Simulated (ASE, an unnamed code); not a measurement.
# KH6C3NO5 (P2_1/c) (64 atoms): geometry optimisation, part 2 of 3

Aim: bring KH6C3NO5 (P2_1/c) (64 atoms) to a nearby minimum of the energy and see what moves.

unnamed code; Kohn-Sham DFT, LDA, PAW (set soft_2), plane waves.

The cell: 4 K, 24 H, 12 C, 4 N and 20 O. The functional has no dispersion term.

So far. Step 2 (Single point at the start): Neighbours are counted within 1.21 Å (H-O), 1.34 Å (H-C), 1.27 Å (H-N), 1.68 Å (O-C), 3.48 Å (O-K), 1.67 Å (O-N), 1.85 Å (C-C), 1.77 Å (C-N).

## Step 3: Cell and atoms relaxed

The cell is relaxed with the atoms, since the starting lattice needn't suit this functional.

Input file input.yaml:

```yaml
crystal:
  lattice:
    - [7.457, 0.0, 0.0]
    - [0.0, 13.002, 0.0]
    - [-1.81118, 0.0, 6.57096]
  atoms:
    [... the 64 atom lines of step 2 ...]
kpoints:
  mp_grid: { grid: [2, 1, 2] }
hamiltonian:
  xc: lda
scf:
  occupations: { method: fixed }
output:
  forces: true
relax:
  f_tol: 0.03
  max_steps: 200
  cell: {}
```

Run with:

```sh
> dft run input.yaml --threads 4 --pin off --max-ram 8192MiB --backend cpu --events-out ev --progress --plain --runs-dir out
```

Numbers of over 12 decimals in the logs are rounded to 6 here.

What it wrote:

```text
[...]
Crystal: 64 atoms, lattice volume = 637.093 Å³
Basis set: ecut = 420 eV, 12457 PW (Γ)
Bands: 188, of which v1, the nominal top of the filled ones, is band 124 counted from 1 (123 counted from 0)
Symmetry: 1 space group operations
[...]
k-points: 4
[...]
SCF iter   1: F=—  HF=-21879.433218 eV  |F-HF|=—  |Δ(HF+E_count)|=         —  Δρ=1.10e-2  dr2=6.17e-1  ethr=1.77e-3  ⟨swp⟩=5.0  Hψ=2424  notcnv=0  defer=246
[...]
SCF iter   3: F=—  HF=-21879.223293 eV  |F-HF|=—  |Δ(HF+E_count)|=   3.19e-2  Δρ=2.27e-3  dr2=2.87e-2  ethr=4.72e-5  ⟨swp⟩=2.0  Hψ=999  notcnv=0  defer=128
automatic band count: iteration 3 solves 158 bands in place of 188: the levels show a gap, and the empty bands left out lie too high to hold charge; the band table lists the bands solved (type scf.n_extra_bands for more)
SCF iter   4: F=—  HF=-21879.216154 eV  |F-HF|=—  |Δ(HF+E_count)|=   7.14e-3  Δρ=5.61e-4  dr2=1.77e-3  ethr=1.16e-5  ⟨swp⟩=2.0  Hψ=999  notcnv=0  defer=128
[...]
SCF iter  10: F=-21879.215439 eV  HF=-21879.215439 eV  |F-HF|=5.53e-8  |Δ(HF+E_count)|=   1.50e-8  Δρ=3.78e-6  dr2=7.58e-8  ethr=4.03e-11  ⟨swp⟩=5.0  Hψ=2237  notcnv=0
SCF 1 converged in 10 iterations: F = -21879.215439 eV  dr2 = 7.58e-8
[...]
relax step   1: F+E_penalty+E_count = -21879.21543938 eV  Δ(F+E_penalty+E_count) = +0.000e0 eV  max|allowed force component| = 2.206e0 eV/Å  Δτ_max = 0.0000 Å  P = -2.085 GPa  Ω = 637.093 Å³  (10 SCF iters, dr2 threshold 1.00e-7 eV, accepted)
[... from here on, the SCF cycles and remarks between the steps are left out ...]
relax step   2: F+E_penalty+E_count = -21880.10218225 eV  Δ(F+E_penalty+E_count) = -8.867e-1 eV  max|allowed force component| = 1.399e0 eV/Å  Δτ_max = 0.1920 Å  P = +0.903 GPa  Ω = 574.848 Å³  energy of the carried Pulay correction = +3.407e-1 eV  (8 SCF iters, dr2 threshold 6.40e-6 eV, accepted)
relax step   3: F+E_penalty+E_count = -21880.38537116 eV  Δ(F+E_penalty+E_count) = -2.832e-1 eV  max|allowed force component| = 1.072e0 eV/Å  Δτ_max = 0.1430 Å  P = -0.067 GPa  Ω = 589.464 Å³  energy of the carried Pulay correction = +2.576e-1 eV  (7 SCF iters, dr2 threshold 6.40e-6 eV, accepted)
relax step   4: F+E_penalty+E_count = -21880.44160116 eV  Δ(F+E_penalty+E_count) = -5.623e-2 eV  max|allowed force component| = 3.171e-1 eV/Å  Δτ_max = 0.1482 Å  P = +0.611 GPa  Ω = 591.150 Å³  energy of the carried Pulay correction = +2.481e-1 eV  (7 SCF iters, dr2 threshold 6.40e-6 eV, accepted)
relax step   5: F+E_penalty+E_count = -21880.48883723 eV  Δ(F+E_penalty+E_count) = -4.724e-2 eV  max|allowed force component| = 2.428e-1 eV/Å  Δτ_max = 0.0647 Å  P = -0.137 GPa  Ω = 594.206 Å³  energy of the carried Pulay correction = +2.311e-1 eV  (7 SCF iters, dr2 threshold 6.29e-6 eV, accepted)
relax step   6: F+E_penalty+E_count = -21880.50052832 eV  Δ(F+E_penalty+E_count) = -1.169e-2 eV  max|allowed force component| = 1.387e-1 eV/Å  Δτ_max = 0.0653 Å  P = -0.079 GPa  Ω = 592.755 Å³  energy of the carried Pulay correction = +2.392e-1 eV  (7 SCF iters, dr2 threshold 3.69e-6 eV, accepted)
relax step   7: F+E_penalty+E_count = -21880.51615690 eV  Δ(F+E_penalty+E_count) = -1.563e-2 eV  max|allowed force component| = 9.369e-2 eV/Å  Δτ_max = 0.0231 Å  P = -0.006 GPa  Ω = 591.866 Å³  energy of the carried Pulay correction = +2.441e-1 eV  (7 SCF iters, dr2 threshold 1.20e-6 eV, accepted)
relax step   8: F+E_penalty+E_count = -21880.51874967 eV  Δ(F+E_penalty+E_count) = -2.593e-3 eV  max|allowed force component| = 3.644e-2 eV/Å  Δτ_max = 0.0198 Å  P = -0.000 GPa  Ω = 591.725 Å³  energy of the carried Pulay correction = +2.449e-1 eV  (6 SCF iters, dr2 threshold 5.49e-7 eV, accepted)
relax step   9: F+E_penalty+E_count = -21880.52033182 eV  Δ(F+E_penalty+E_count) = -1.582e-3 eV  max|allowed force component| = 2.832e-2 eV/Å  Δτ_max = 0.0113 Å  P = -0.003 GPa  Ω = 591.553 Å³  energy of the carried Pulay correction = +2.459e-1 eV  (7 SCF iters, dr2 threshold 8.30e-8 eV, accepted)
relax step  10: F+E_penalty+E_count = -21880.34756341 eV  Δ(F+E_penalty+E_count) = +1.728e-1 eV  max|allowed force component| = 2.723e-2 eV/Å  Δτ_max = 0.0000 Å  P = -0.448 GPa  Ω = 591.553 Å³  stress off target by 4.87e-1 GPa  SCF on the basis re-selected at this cell (its energy is not comparable with the rows above)  (8 SCF iters)
relax step  11: F+E_penalty+E_count = -21880.41829068 eV  Δ(F+E_penalty+E_count) = -7.073e-2 eV  max|allowed force component| = 5.534e-2 eV/Å  Δτ_max = 0.0342 Å  P = +0.121 GPa  Ω = 580.383 Å³  energy of the carried Pulay correction = +5.918e-2 eV  (8 SCF iters, dr2 threshold 5.94e-7 eV, accepted)
relax step  12: F+E_penalty+E_count = -21880.40679331 eV  Δ(F+E_penalty+E_count) = +1.150e-2 eV  max|allowed force component| = 3.404e-2 eV/Å  Δτ_max = 0.0099 Å  P = -0.004 GPa  Ω = 582.969 Å³  energy of the carried Pulay correction = +4.565e-2 eV  (7 SCF iters, dr2 threshold 1.91e-7 eV, accepted)
relax step  13: F+E_penalty+E_count = -21880.40681631 eV  Δ(F+E_penalty+E_count) = -2.300e-5 eV  max|allowed force component| = 2.264e-2 eV/Å  Δτ_max = 0.0030 Å  P = -0.004 GPa  Ω = 582.983 Å³  energy of the carried Pulay correction = +4.551e-2 eV  (6 SCF iters, dr2 threshold 7.24e-8 eV, accepted)
relax step  14: F+E_penalty+E_count = -21880.36042450 eV  Δ(F+E_penalty+E_count) = +4.639e-2 eV  max|allowed force component| = 2.255e-2 eV/Å  Δτ_max = 0.0000 Å  P = -0.060 GPa  Ω = 582.983 Å³  stress off target by 7.52e-2 GPa  SCF on the basis re-selected at this cell (its energy is not comparable with the rows above)  (6 SCF iters)
relax step  15: F+E_penalty+E_count = -21880.36821560 eV  Δ(F+E_penalty+E_count) = -7.791e-3 eV  max|allowed force component| = 9.130e-3 eV/Å  Δτ_max = 0.0092 Å  P = +0.000 GPa  Ω = 581.659 Å³  energy of the carried Pulay correction = +7.216e-3 eV  (8 SCF iters, dr2 threshold 1.41e-8 eV, accepted)
relax step  16: F+E_penalty+E_count = -21880.36043805 eV  Δ(F+E_penalty+E_count) = +7.778e-3 eV  max|allowed force component| = 9.174e-3 eV/Å  Δτ_max = 0.0000 Å  P = -0.004 GPa  Ω = 581.659 Å³  stress off target by 1.65e-2 GPa  SCF on the basis re-selected at this cell (its energy is not comparable with the rows above)  (5 SCF iters)
[...]
SCF converged after 5 iterations
Free energy (F): -21880.360438 eV
[...]
Internal energy: -21880.360438 eV  (E = F + TS)
E sigma→0 (E₀):  -21880.360438 eV
Fermi energy:    2.069509 eV
[...]
--- Forces (eV/Å), atoms counted from 1 ---
  atom   1  K     -0.00003104     0.00059076    -0.00122648
  atom   2  K      0.00013462     0.00061329     0.00116401
  atom   3  K      0.00002919    -0.00052806     0.00109721
  atom   4  K     -0.00016390    -0.00075034    -0.00085504
  atom   5  H      0.00017724    -0.00150751    -0.00122049
  atom   6  H      0.00009822    -0.00108033     0.00149710
  atom   7  H      0.00014106     0.00100562     0.00126106
  atom   8  H     -0.00041952     0.00051096    -0.00097728
  atom   9  H     -0.00042416     0.00121307    -0.00408599
  atom  10  H      0.00080940     0.00127165     0.00470671
  atom  11  H      0.00107526    -0.00134450     0.00446841
  atom  12  H     -0.00095491    -0.00156994    -0.00482776
  atom  13  H     -0.00138070     0.00184474     0.00253861
  atom  14  H      0.00167861     0.00195536    -0.00302000
[...]
atom  63  O     -0.00371903     0.00502433    -0.00623357
  atom  64  O      0.00239743     0.00358566     0.00377420
  max |Σ_I F_I| component: 8.09e-6 eV/Å
--- Stress (GPa, compression-positive) ---
       -0.000492       0.000137      -0.014837
        0.000137      -0.008701       0.000938
       -0.014837       0.000938      -0.002589
  P = ⅓ Tr σ = -0.0039 GPa (-0.039 kbar)
--- Relaxed structure (13 steps of the walk, 13 accepted, 3 SCFs on fresh bases) ---
  F+E_penalty+E_count = -21880.36043805 eV   max|allowed force component| = 9.174e-3 eV/Å   (the final SCF, on the basis selected at the relaxed cell)
  cell:  # Å, volume = 581.6586 Å³
    - [7.310198, -8.208911096366848e-5, -0.019552]
    - [-0.00014313, 12.558503, -5.9793099182861666e-5]
    - [-1.792753, -1.0280213248168113e-5, 6.340590]
  atoms:
    - { symbol: K, position: [0.491348, 0.635513, 0.096975] }
    - { symbol: K, position: [0.508345, 0.135498, 0.403055] }
    - { symbol: K, position: [0.508338, 0.364758, 0.903063] }
    - { symbol: K, position: [0.491360, 0.864754, 0.596950] }
[...]
- { symbol: O, position: [0.779697, 0.978528, 0.556616] }
```

Wall time 98 s (4 threads of Arm Neoverse V2, shared host); peak memory 2.1 GiB.

Step by step:

```
step  energy less that of the first step (eV)  largest force component (eV/Å)  pressure (GPa)  volume (Å³)
   1                                   0.0000                          2.2061           -2.09       637.09
   2                                  -0.8867                          1.3994            0.90       574.85
   3                                  -1.1699                          1.0718           -0.07       589.46
   4                                  -1.2262                          0.3171            0.61       591.15
   5                                  -1.2734                          0.2428           -0.14       594.21
   6                                  -1.2851                          0.1387           -0.08       592.75
   7                                  -1.3007                          0.0937           -0.01       591.87
   8                                  -1.3033                          0.0364            0.00       591.73
   9                                  -1.3049                          0.0283            0.00       591.55
 10*                                  -1.1321                          0.0272           -0.45       591.55
  11                                  -1.2029                          0.0553            0.12       580.38
  12                                  -1.1914                          0.0340            0.00       582.97
  13                                  -1.1914                          0.0226            0.00       582.98
 14*                                  -1.1450                          0.0226           -0.06       582.98
  15                                  -1.1528                          0.0091            0.00       581.66
 16*                                  -1.1450                          0.0092            0.00       581.66
```

Relaxation steps marked * repeat the geometry before them on a plane-wave basis chosen anew for their cell, so energy and pressure can jump there.

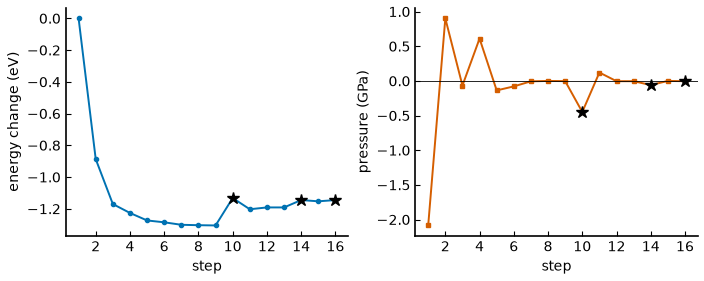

Energy and pressure along the relaxation. Stars mark steps on a basis chosen anew.

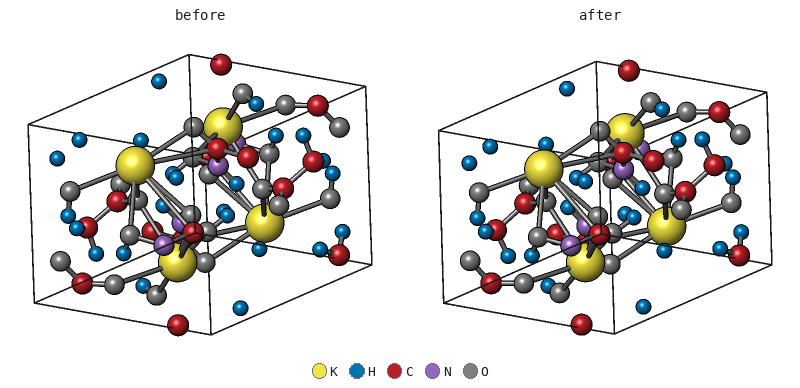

Before and after, at one scale. Bonds to atoms that aren't drawn are left out.

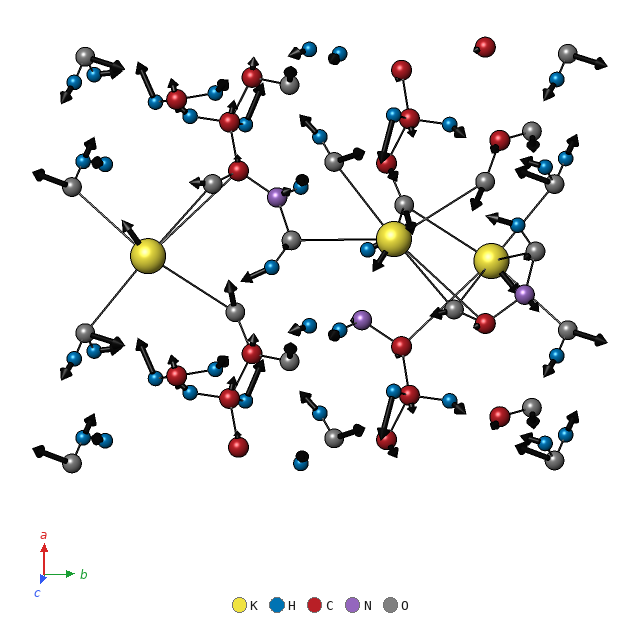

Displacements in the relaxation, exaggerated, measured against the changing cell; the longest in the cell stands for 0.18 Å. Drawn is a slice 4 Å thick, seen along the normal of the ab plane, with neighbouring cells across it. Bonds to atoms that aren't drawn are left out.

```
     cell as run  before   after  change
           a (Å)   7.457   7.310  -2.0 %
           b (Å)  13.002  12.559  -3.4 %
           c (Å)   6.816   6.589  -3.3 %
           β (°)  105.41  105.94  +0.5 %
volume (Å³/atom)    9.95    9.09  -8.7 %
```

The atoms that moved most (Å, as changes of fractional coordinates times the final cell):

```
atom      dx      dy      dz  length
 H12  -0.152  -0.047  -0.074   0.175
 O64   0.037  -0.115   0.123   0.172
  H9  -0.145   0.060  -0.052   0.165
 O63  -0.038  -0.108  -0.119   0.165
 H10   0.128   0.061   0.064   0.156
 H11   0.122  -0.051   0.081   0.155
 O62  -0.032   0.116  -0.090   0.150
 O61   0.022   0.102   0.102   0.146
```

The relaxation changed the energy by -17.9 meV/atom, and atoms moved by 0.091 Å r.m.s., 0.17 Å at most.

## Step 4: Structure statistics after relaxation

Bonds before and after, by the cutoffs listed below:

```
pair  bonds before  bonds after  mean before (Å)  mean after (Å)  spread before (Å)  spread after (Å)
 H-O            12           12            0.987           1.011              0.012             0.022
 H-C             8            8            1.085           1.106              0.009             0.004
 H-N             4            4            1.024           1.037              0.015             0.000
 O-C            12           12            1.250           1.253              0.018             0.012
 O-K            32           32            2.861           2.774              0.100             0.087
 O-N             4            4            1.401           1.360              0.004             0.000
 C-C             8            8            1.522           1.497              0.027             0.003
 C-N             4            4            1.345           1.327              0.006             0.000
```

Density 2.00 g/cm³, 9.088 Å³ an atom.

g(r), total and by pair (bins of 0.2 Å):

```
r (Å)  total   H-H   H-O   H-C   H-K   H-N   O-O
 0.90   0.95  0.00  4.05  0.00  0.00  0.00  0.00
 1.10   1.57  0.00  1.83  5.10  0.00  9.20  0.00
 1.30   1.35  0.00  0.00  0.00  0.00  0.00  0.00
 1.50   0.79  1.29  0.83  0.00  0.00  0.00  0.00
 1.70   0.61  1.02  1.98  0.00  0.00  0.00  0.00
 1.90   0.12  0.00  0.00  0.00  0.00  2.60  0.00
 2.10   0.61  0.00  0.45  3.60  0.00  0.00  0.00
 2.30   1.01  1.81  0.00  1.21  0.00  0.00  0.94
 2.50   1.06  2.48  1.54  0.99  0.00  1.51  0.70
 2.70   1.15  1.06  0.78  1.75  0.00  1.30  1.94
 2.90   0.99  0.96  1.62  0.00  0.00  0.00  0.54
 3.10   1.35  0.50  2.40  1.60  2.93  0.98  1.22
 3.30   1.16  0.59  0.89  0.87  3.51  0.93  1.68
 3.50   0.69  1.06  0.48  0.78  1.57  0.78  0.56
 3.70   1.03  0.81  0.71  0.48  0.71  1.47  1.01
 3.90   0.94  0.54  0.76  1.04  1.91  1.25  1.83
 4.10   1.08  1.74  1.28  1.15  0.58  1.18  0.69
 4.30   1.07  1.84  0.31  1.58  0.00  0.54  1.01
 4.50   0.97  0.23  1.04  1.29  1.45  0.94  0.79
 4.70   0.82  0.88  0.69  1.46  0.44  1.31  0.22
 4.90   0.90  0.53  1.13  0.40  1.22  0.41  0.79
 5.10   1.00  0.81  1.19  0.74  1.12  0.72  1.15
 5.30   0.97  1.14  1.11  0.69  1.04  1.39  1.16
 5.50   1.07  0.59  1.28  0.95  1.92  0.96  1.84
 5.70   1.14  1.23  1.18  0.99  0.89  1.77  1.01
 5.90   1.06  0.74  1.26  1.02  1.12  1.39  0.86
 6.10   0.91  1.26  0.94  0.77  0.77  1.04  1.05
 6.30   1.05  1.17  0.87  0.97  0.50  1.23  0.93
```

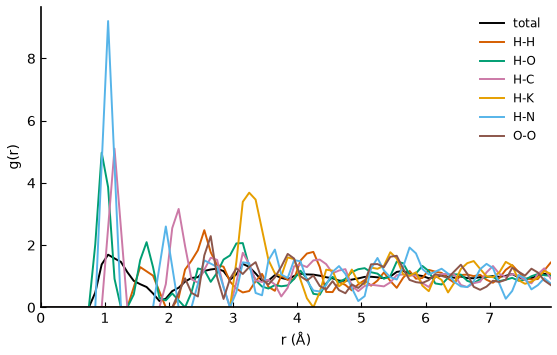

Pair distribution functions, lightly smoothed.

Bonds by pair of elements; cutoffs follow the first minimum of g(r), held within bounds set by covalent radii, and pairs that aren't listed don't count as bonded:

```
pair A-B  cutoff (Å)  bonds  mean length (Å)  spread (Å)  shortest (Å)  B about A  A about B
     H-O        1.21     12             1.01       0.022         0.995        0.5        0.6
     H-C        1.34      8             1.11       0.004          1.10      0.333      0.667
     H-N        1.27      4             1.04           0          1.04      0.167          1
     O-C        1.68     12             1.25       0.012          1.24        0.6          1
     O-K        3.27     32             2.77       0.087          2.62        1.6          8
     O-N        1.67      4             1.36           0          1.36        0.2          1
     C-C        1.85      8             1.50       0.003          1.50       1.33       1.33
     C-N        1.73      4             1.33           0          1.33      0.333          1
```

How many atoms have how many bonded neighbours:

```
element  mean   1  3  4  8
      C  3.33   0  8  4  0
      H     1  24  0  0  0
      K     8   0  0  0  4
      N     3   0  4  0  0
      O     3   4  8  8  0
```

Bond angles, per cent of each kind in bins of 5°:

```
angle (°)  O-K-O  H-O-K  C-C-H  K-O-K  C-O-K
    55–60    3.6    0.0    0.0    0.0    0.0
    60–65    7.1    0.0    0.0    0.0    0.0
    65–70    7.1    0.0    0.0    0.0    0.0
    70–75   10.7    0.0    0.0    0.0    0.0
    75–80    7.1    0.0    0.0   25.0    0.0
    80–85    3.6    0.0    0.0   25.0    0.0
    85–90   10.7    0.0    0.0    0.0    0.0
    90–95    3.6    0.0    0.0    0.0    0.0
   95–100    7.1    0.0    0.0    0.0    0.0
  100–105    3.6   33.3    0.0   25.0    0.0
  105–110    3.6   16.7   75.0   25.0   25.0
  110–115    0.0   16.7   25.0    0.0   25.0
  115–120    3.6    0.0    0.0    0.0   25.0
  120–125    0.0    0.0    0.0    0.0    0.0
  125–130    3.6    0.0    0.0    0.0    0.0
  130–135    3.6   16.7    0.0    0.0    0.0
  135–140    0.0   16.7    0.0    0.0   25.0
  140–145    7.1    0.0    0.0    0.0    0.0
  145–150    7.1    0.0    0.0    0.0    0.0
  150–155    3.6    0.0    0.0    0.0    0.0
  155–160    0.0    0.0    0.0    0.0    0.0
  160–165    3.6    0.0    0.0    0.0    0.0
```

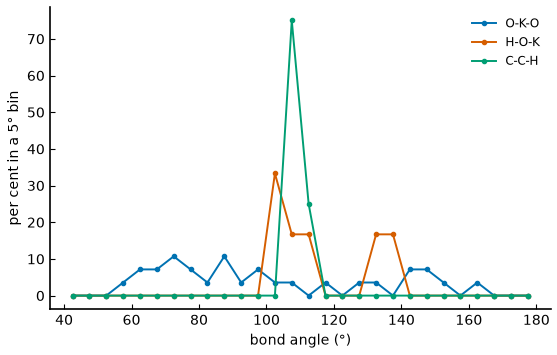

Distributions of the most common bond angles.

Bond angles (no mean is given where the spread exceeds 20°):

```
angle  count  mean (°)  spread (°)
O-K-O    112         -           -
H-O-K     24       116        14.1
C-C-H     16       109         2.3
K-O-K     16      93.3        11.8
C-O-K     16       117        10.8
```

Bond length by coordination (bonds to H left out):

```
element  coordination  atoms  mean bond length (Å)
      C             3      8                  1.35
      C             4      4                  1.50
      O             1      4                  1.27
      O             3      8                  2.26
      O             4      8                  2.50
```

Counting bonds as in the table, 67 % of C atoms have 3, all H atoms have 1, all K atoms have 8 and all N atoms have 3 bonded neighbours.

[end of part 2 of 3]

[Logs are printed without paths, hosts, clocks, repeated set-up lines and the standing remarks that a program may print on its own settings, such as how far it seeks lower states.]

[Hosts, paths, dates, database ids (printed as entryN), source tags and the programs' standing remarks are cut or masked in the printed files.]
